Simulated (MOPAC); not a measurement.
# H2Se (hydrogen selenide) at PM6-DH+

What is the adiabatic ionisation energy of H2Se (hydrogen selenide) at PM6-DH+? 

Program for the calculation: MOPAC 23.2.5.

5 further runs of the same task are left out: 5 set aside as unsound or not needed.

**The experiment to reproduce.**

CRC Handbook of Chemistry and Physics quotes, for the gas at 298.15 K: heat of formation 7.1 kcal/mol.

The results are compared with them further down.

### Step 1. Starting point

The species is H2Se (3 atoms), meant as a singlet with charge 0. SMILES: `[SeH2]`. All atoms were displaced at random from a relaxed shape. The run starts from this shape.

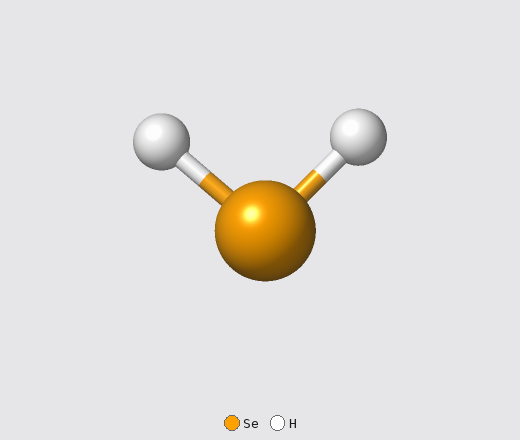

The structure, seen from a chosen angle (selenium orange, hydrogen white).

### Step 2. A geometry optimisation at PM6-DH+

The input, input.mop:

```
PM6-DH+ DISP GNORM=0.05 PRECISE CYCLES=300 BONDS AUX(PRECISION=6) THREADS=1
optimise of H2Se

Se     0.543282    -0.237741     0.273393
H      0.056647     1.074086     0.153898
H     -0.605540    -0.801930    -0.430062
```

The run is started by

```
$ mopac input.mop
```

input.out:

```text
MOPAC v23.2.5
PM6-DH+ CALCULATION RESULTS

 *  PM6-DH+    - CORRECT DISPERSION AND HYDROGEN BOND TERMS USING PM6-DH+
 *  PRECISE    - TIGHTER CRITERIA TO BE USED
 *  THREADS=1  - MULTI-THREADING NOT USED
 *  CYCLES=    - DO A MAXIMUM OF 300 STEPS
 *  GNORM      - EXIT WHEN GRADIENT NORM DROPS BELOW 0.050
 *  AUX        - OUTPUT AUXILIARY INFORMATION
 *  DISP       - PRINT DISPERSION AND HYDROGEN BOND ENERGIES
 *  BONDS      - FINAL BOND-ORDER MATRIX TO BE PRINTED
PM6-DH+ DISP GNORM=0.05 PRECISE CYCLES=300 BONDS AUX(PRECISION=6) THREADS=1
 optimise of H2Se

   ATOM   CHEMICAL          X               Y               Z
  NUMBER   SYMBOL      (ANGSTROMS)     (ANGSTROMS)     (ANGSTROMS)

     1      Se          0.54328200  *  -0.23774100  *   0.27339300  *
     2       H          0.05664700  *   1.07408600  *   0.15389800  *
     3       H         -0.60554000  *  -0.80193000  *  -0.43006200  *

          CARTESIAN COORDINATES

    NO.       ATOM           X           Y           Z

     1        Se          0.5433     -0.2377      0.2734
     2         H          0.0566      1.0741      0.1539
     3         H         -0.6055     -0.8019     -0.4301

 "Third-Generation Hydrogen-Bonding Corrections for Semiempirical QM Methods and Force Fields"

           Empirical Formula: H2 Se  =     3 atoms

      MOLECULAR POINT GROUP   :   Cs

      RHF CALCULATION, NO. OF DOUBLY OCCUPIED LEVELS = 4

          Geometry optimization using EF

          *********************************************
          *                                           *
          *                 WARNING                   *
          *                                           *
          *********************************************

          Dispersion parameters missing for Selenium

          *********************************************
          *                                           *
          *              END OF WARNING               *
          *                                           *
          *********************************************

          DIAGONAL MATRIX USED AS START HESSIAN

 CYCLE:     1 TIME:   0.008 TIME LEFT:  2.00D  GRAD.:    51.432 HEAT: -1.702006
 CYCLE:     2 TIME:   0.000 TIME LEFT:  2.00D  GRAD.:    11.402 HEAT: -2.644221
 CYCLE:     3 TIME:   0.000 TIME LEFT:  2.00D  GRAD.:     4.882 HEAT: -2.740060
 CYCLE:     4 TIME:   0.000 TIME LEFT:  2.00D  GRAD.:     4.677 HEAT: -2.773976
 CYCLE:     5 TIME:   0.000 TIME LEFT:  2.00D  GRAD.:     3.361 HEAT: -2.803051
 CYCLE:     6 TIME:   0.000 TIME LEFT:  2.00D  GRAD.:     1.055 HEAT: -2.809936
 CYCLE:     7 TIME:   0.000 TIME LEFT:  2.00D  GRAD.:     0.347 HEAT: -2.810383
 CYCLE:     8 TIME:   0.000 TIME LEFT:  2.00D  GRAD.:     0.005 HEAT: -2.810448

     GRADIENT =  0.00484 IS LESS THAN CUTOFF =  0.05000

 -------------------------------------------------------------------------------
 PM6-DH+ DISP GNORM=0.05 PRECISE CYCLES=300 BONDS AUX(PRECISION=6) THREADS=1
 optimise of H2Se

     GEOMETRY OPTIMISED USING EIGENVECTOR FOLLOWING (EF).
     SCF FIELD WAS ACHIEVED

                              PM6-DH+ CALCULATION

          FINAL HEAT OF FORMATION =         -2.81045 KCAL/MOL =     -11.75891 KJ/MOL

          TOTAL ENERGY            =      -3891.77936 KCAL/MOL = ELECTRONIC ENERGY + CORE-CORE REPULSION
          ENERGY OF ATOMS         =       3888.96922 KCAL/MOL
                              SUM =         -2.81015 KCAL/MOL
          DISPERSION ENERGY       =         -0.00030 KCAL/MOL
                              SUM =         -2.81045 KCAL/MOL = FINAL HEAT OF FORMATION

          TOTAL ENERGY            =       -168.76353 EV
          ELECTRONIC ENERGY       =       -256.09117 EV
          CORE-CORE REPULSION     =         87.32765 EV
          COSMO AREA              =         65.03 SQUARE ANGSTROMS
          COSMO VOLUME            =         48.59 CUBIC ANGSTROMS

          GRADIENT NORM           =          0.00484          =       0.00280 PER ATOM
          IONIZATION POTENTIAL    =          8.762713 EV
          HOMO LUMO ENERGIES (EV) =         -8.763  1.482
          NO. OF FILLED LEVELS    =          4
          MOLECULAR WEIGHT        =         80.9758         POINT GROUP:  C2v

          MOLECULAR DIMENSIONS (Angstroms)

            Atom       Atom       Distance
            H     3    H     2     2.06297
           Se     1    H     3     1.03670
           Se     1    H     3     0.00000

          SCF CALCULATIONS        =          9

          WALL-CLOCK TIME         =      0.016 SECONDS
          COMPUTATION TIME        =      0.012 SECONDS

   ATOM   CHEMICAL          X               Y               Z
  NUMBER   SYMBOL      (ANGSTROMS)     (ANGSTROMS)     (ANGSTROMS)

     1      Se          0.54930991  *  -0.24501162  *   0.27590657  *
     2       H          0.01414167  *   1.10858658  *   0.13424400  *
     3       H         -0.61638803  *  -0.77207795  *  -0.43265570  *

                             CARTESIAN COORDINATES

   1   Se        0.549309912    -0.245011620     0.275906565
   2    H        0.014141672     1.108586579     0.134244001
   3    H       -0.616388032    -0.772077951    -0.432655695

           Empirical Formula: H2 Se  =     3 atoms

      MOLECULAR POINT GROUP   :   C2v

                  EIGENVALUES
 -23.44453 -13.72454 -13.69379  -8.76271   1.48171   2.25636

              NET ATOMIC CHARGES AND DIPOLE CONTRIBUTIONS

  ATOM NO.   TYPE          CHARGE      No. of ELECS.   s-Pop       p-Pop
    1         Se          -0.135555        6.1356     1.98619     4.14937
    2          H           0.067777        0.9322     0.93222
    3          H           0.067778        0.9322     0.93222
 DIPOLE           X         Y         Z       TOTAL
 POINT-CHG.    -0.554     0.269    -0.277     0.675
 HYBRID        -0.527     0.256    -0.263     0.643
 SUM           -1.081     0.525    -0.540     1.318

          ATOMIC ORBITAL ELECTRON POPULATIONS

     Atom    s        px        py        pz
    1 Se   1.98619   1.25925   1.12064   1.76948
    2  H   0.93222
    3  H   0.93222

          BONDING CONTRIBUTION OF EACH M.O.

  0.2999  1.9130  1.7612  0.0000 -1.9380 -2.0360

            (VALENCIES)   BOND ORDERS

     1 Se     (1.983)     2  H 0.992     3  H 0.992

     2  H     (0.995)     1 Se 0.992

     3  H     (0.995)     1 Se 0.992

 *                    *
 * JOB ENDED NORMALLY *
 *                    *

 TOTAL JOB TIME:             0.02 SECONDS

 == MOPAC DONE ==
```

Wall time 0.04 s (1 thread of Arm Neoverse V1, shared host).

Step by step:

```csv
step,energy from the first frame kept (eV),largest force (eV/Å)
0,0.0000,1.6570
1,-0.0409,0.3878
2,-0.0450,0.1305
3,-0.0465,0.1579
4,-0.0477,0.1126
5,-0.0480,0.0330
6,-0.0481,0.0114
7,-0.0481,0.0001
```

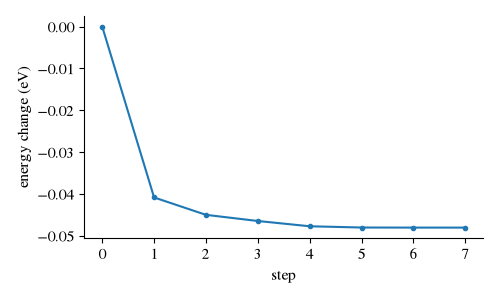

Energy along the run.

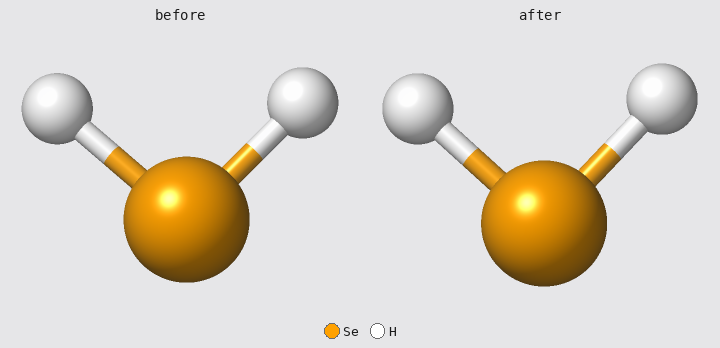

Before and after, at one scale.

After the run. Bond lengths: Se1–H2 1.462 Å, Se1–H3 1.462 Å. Angles: H2–Se1–H3 89.7°.

### Step 3. The doublet cation: a structure relaxation at PM6-DH+

The input, mol.mop:

```
PM6-DH+ DISP GNORM=0.05 CHARGE=1 DOUBLET CYCLES=300 AUX(PRECISION=9) THREADS=1
H2Se

Se 0.549310 1 -0.245012 1 0.275907 1
H 0.014142 1 1.108587 1 0.134244 1
H -0.616388 1 -0.772078 1 -0.432656 1
```

The run is started by

```
$ mopac mol.mop
```

mol.out:

```text
MOPAC v23.2.5
PM6-DH+ CALCULATION RESULTS

 *  PM6-DH+    - CORRECT DISPERSION AND HYDROGEN BOND TERMS USING PM6-DH+
 *  DOUBLET    - SPIN STATE DEFINED AS A DOUBLET
 *
 *
 *
 *                 CHARGE ON SYSTEM = +1
 *
 *
 *
 *  THREADS=1  - MULTI-THREADING NOT USED
 *  CYCLES=    - DO A MAXIMUM OF 300 STEPS
 *  GNORM      - EXIT WHEN GRADIENT NORM DROPS BELOW 0.050
 *  AUX        - OUTPUT AUXILIARY INFORMATION
 *  DISP       - PRINT DISPERSION AND HYDROGEN BOND ENERGIES
PM6-DH+ DISP GNORM=0.05 CHARGE=1 DOUBLET CYCLES=300 AUX(PRECISION=9) THREADS=1
 H2Se

   ATOM   CHEMICAL          X               Y               Z
  NUMBER   SYMBOL      (ANGSTROMS)     (ANGSTROMS)     (ANGSTROMS)

     1      Se          0.54931000  *  -0.24501200  *   0.27590700  *
     2       H          0.01414200  *   1.10858700  *   0.13424400  *
     3       H         -0.61638800  *  -0.77207800  *  -0.43265600  *

          CARTESIAN COORDINATES

    NO.       ATOM           X           Y           Z

     1        Se          0.5493     -0.2450      0.2759
     2         H          0.0141      1.1086      0.1342
     3         H         -0.6164     -0.7721     -0.4327

 "Third-Generation Hydrogen-Bonding Corrections for Semiempirical QM Methods and Force Fields"

           Empirical Formula: H2 Se  =     3 atoms

      MOLECULAR POINT GROUP   :   C2v

 DOUBLET STATE CALCULATION

          UHF CALCULATION, NO. OF ALPHA ELECTRONS =    4
                           NO. OF BETA  ELECTRONS =    3

          Geometry optimization using EF

          *********************************************
          *                                           *
          *                 WARNING                   *
          *                                           *
          *********************************************

          Dispersion parameters missing for Selenium

          *********************************************
          *                                           *
          *              END OF WARNING               *
          *                                           *
          *********************************************

          DIAGONAL MATRIX USED AS START HESSIAN

 CYCLE:     1 TIME:   0.000 TIME LEFT:  2.00D  GRAD.:    10.689 HEAT:  197.4459
 CYCLE:     2 TIME:   0.000 TIME LEFT:  2.00D  GRAD.:     2.239 HEAT:  197.3772
 CYCLE:     3 TIME:   0.000 TIME LEFT:  2.00D  GRAD.:     1.548 HEAT:  197.3731
 CYCLE:     4 TIME:   0.000 TIME LEFT:  2.00D  GRAD.:     1.362 HEAT:  197.3695
 CYCLE:     5 TIME:   0.000 TIME LEFT:  2.00D  GRAD.:     0.849 HEAT:  197.3678
 CYCLE:     6 TIME:   0.000 TIME LEFT:  2.00D  GRAD.:     0.214 HEAT:  197.3674
 CYCLE:     7 TIME:   0.000 TIME LEFT:  2.00D  GRAD.:     0.080 HEAT:  197.3674
 CYCLE:     8 TIME:   0.000 TIME LEFT:  2.00D  GRAD.:     0.009 HEAT:  197.3674

     GRADIENT =  0.00864 IS LESS THAN CUTOFF =  0.05000

 -------------------------------------------------------------------------------
 PM6-DH+ DISP GNORM=0.05 CHARGE=1 DOUBLET CYCLES=300 AUX(PRECISION=9) THREADS=1
 H2Se

     GEOMETRY OPTIMISED USING EIGENVECTOR FOLLOWING (EF).
     SCF FIELD WAS ACHIEVED

                              PM6-DH+ CALCULATION

          FINAL HEAT OF FORMATION =        197.36737 KCAL/MOL =     825.78508 KJ/MOL

          TOTAL ENERGY            =      -3691.60151 KCAL/MOL = ELECTRONIC ENERGY + CORE-CORE REPULSION
          ENERGY OF ATOMS         =       3888.96922 KCAL/MOL
                              SUM =        197.36771 KCAL/MOL
          DISPERSION ENERGY       =         -0.00034 KCAL/MOL
                              SUM =        197.36737 KCAL/MOL = FINAL HEAT OF FORMATION

          TOTAL ENERGY            =       -160.08299 EV
          ELECTRONIC ENERGY       =       -246.92324 EV
          CORE-CORE REPULSION     =         86.84024 EV
          COSMO AREA              =         65.06 SQUARE ANGSTROMS
          COSMO VOLUME            =         48.62 CUBIC ANGSTROMS

          GRADIENT NORM           =          0.00864          =       0.00499 PER ATOM
          IONIZATION POTENTIAL    =         16.730839 EV
          ALPHA SOMO LUMO (EV)    =        -16.731 -4.668
          BETA  SOMO LUMO (EV)    =        -18.407 -8.594
          NO. OF ALPHA ELECTRONS  =          4
          NO. OF BETA  ELECTRONS  =          3
          MOLECULAR WEIGHT        =         80.9758         POINT GROUP:  C2v

          MOLECULAR DIMENSIONS (Angstroms)

            Atom       Atom       Distance
            H     3    H     2     2.09575
            H     2   Se     1     1.03669
            H     2    H     3     0.00000

          SCF CALCULATIONS        =          9

          WALL-CLOCK TIME         =      0.016 SECONDS
          COMPUTATION TIME        =      0.012 SECONDS

   ATOM   CHEMICAL          X               Y               Z
  NUMBER   SYMBOL      (ANGSTROMS)     (ANGSTROMS)     (ANGSTROMS)

     1      Se          0.54930841  *  -0.24501353  *   0.27590594  *
     2       H          0.01915223  *   1.12354062  *   0.13874974  *
     3       H         -0.62138417  *  -0.78701807  *  -0.43715237  *

                             CARTESIAN COORDINATES

   1   Se        0.549308413    -0.245013530     0.275905942
   2    H        0.019152226     1.123540616     0.138749740
   3    H       -0.621384175    -0.787018070    -0.437152372

           Empirical Formula: H2 Se  =     3 atoms

      MOLECULAR POINT GROUP   :   C2v

          ALPHA EIGENVALUES
 -27.43956 -20.00132 -19.40933 -16.73084  -4.66789  -3.78786

           BETA EIGENVALUES
 -24.79612 -19.75443 -18.40742  -8.59418  -4.54019  -3.76532

              NET ATOMIC CHARGES AND DIPOLE CONTRIBUTIONS

  ATOM NO.   TYPE          CHARGE      No. of ELECS.   s-Pop       p-Pop
    1         Se           0.756678        5.2433     1.98023     3.26309
    2          H           0.121665        0.8783     0.87833
    3          H           0.121657        0.8783     0.87834
 DIPOLE           X         Y         Z       TOTAL
 POINT-CHG.    -0.892     0.434    -0.446     1.088
 HYBRID        -0.608     0.295    -0.304     0.741
 SUM           -1.500     0.729    -0.750     1.828

          ATOMIC ORBITAL ELECTRON POPULATIONS

     Atom    s        px        py        pz
    1 Se   1.98023   1.07656   1.15835   1.02818
    2  H   0.87833
    3  H   0.87834

                    (SZ)    =    0.500000
                    (S**2)  =    0.759387

          ATOMIC ORBITAL SPIN POPULATIONS

    Atom   Total    s     px     py     pz
         Atomic
    1 Se  1.1357  0.002  0.284  0.077  0.772
    2  H -0.0678 -0.068
    3  H -0.0678 -0.068

 *                    *
 * JOB ENDED NORMALLY *
 *                    *

 TOTAL JOB TIME:             0.02 SECONDS

 == MOPAC DONE ==
```

It took 0.04 s on 1 thread of Arm Neoverse V1, shared host.

Steps, from the record of the run:

```csv
step,energy from the first frame kept (eV),largest force (eV/Å)
0,0.0000,0.2931
1,-0.0030,0.0644
2,-0.0032,0.0503
3,-0.0033,0.0458
4,-0.0034,0.0273
5,-0.0034,0.0064
6,-0.0034,0.0026
7,-0.0034,0.0003
```

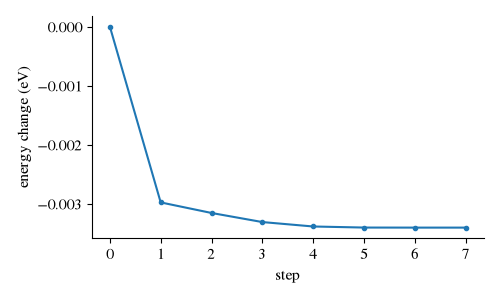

Energy along the run.

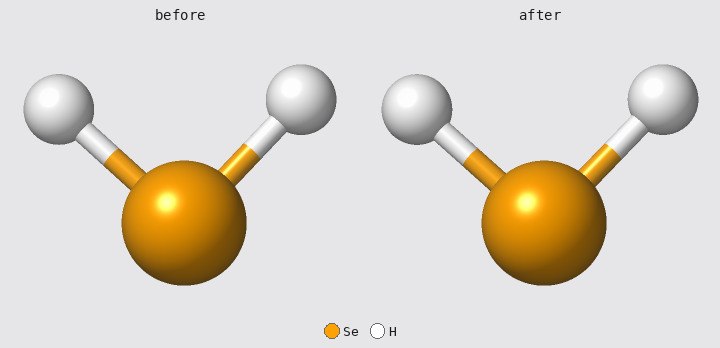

Before and after, at one scale.

After the run. Bond lengths: Se1–H2 1.474 Å, Se1–H3 1.474 Å. Angles: H2–Se1–H3 90.6°.

### Step 4. Outcome

Level: PM6-DH+.

| quantity | value |
| --- | --- |
| run 1, PM6-DH+: total energy at the end | -6.20195 Eh |
| run 1, PM6-DH+: dipole moment | 1.32 D |
| run 1, PM6-DH+: HOMO energy | -8.76 eV |
| run 1, PM6-DH+: LUMO energy | 1.48 eV |
| run 1, PM6-DH+: HOMO–LUMO gap | 10.24 eV |
| run 1, PM6-DH+: dispersion energy | 0.00 kJ/mol |
| run 1, PM6-DH+: heat of formation | -2.8 kcal/mol |
| doublet cation: total energy at the end | -5.88294 Eh |
| doublet cation: HOMO energy (over α and β) | -16.73 eV |
| doublet cation: LUMO energy (over α and β) | -8.59 eV |
| doublet cation: dispersion energy | 0.00 kJ/mol |
| doublet cation: heat of formation | 197.4 kcal/mol |
| doublet cation: ⟨S²⟩ | 0.759 |
| adiabatic ionisation energy (to the doublet cation, no zero-point term) | 8.681 eV |

The adiabatic ionisation energy (to the doublet cation, no zero-point term) is 8.68 eV (200 kcal/mol). The optimisation (run 1, PM6-DH+) took 7 steps and changed the energy by -0.048 eV. The measured heat of formation at 298 K is 7.1 kcal/mol (CRC Handbook of Chemistry and Physics); the method is off by -9.9 kcal/mol. The optimisation (doublet cation) took 7 steps and changed the energy by -0.003 eV.
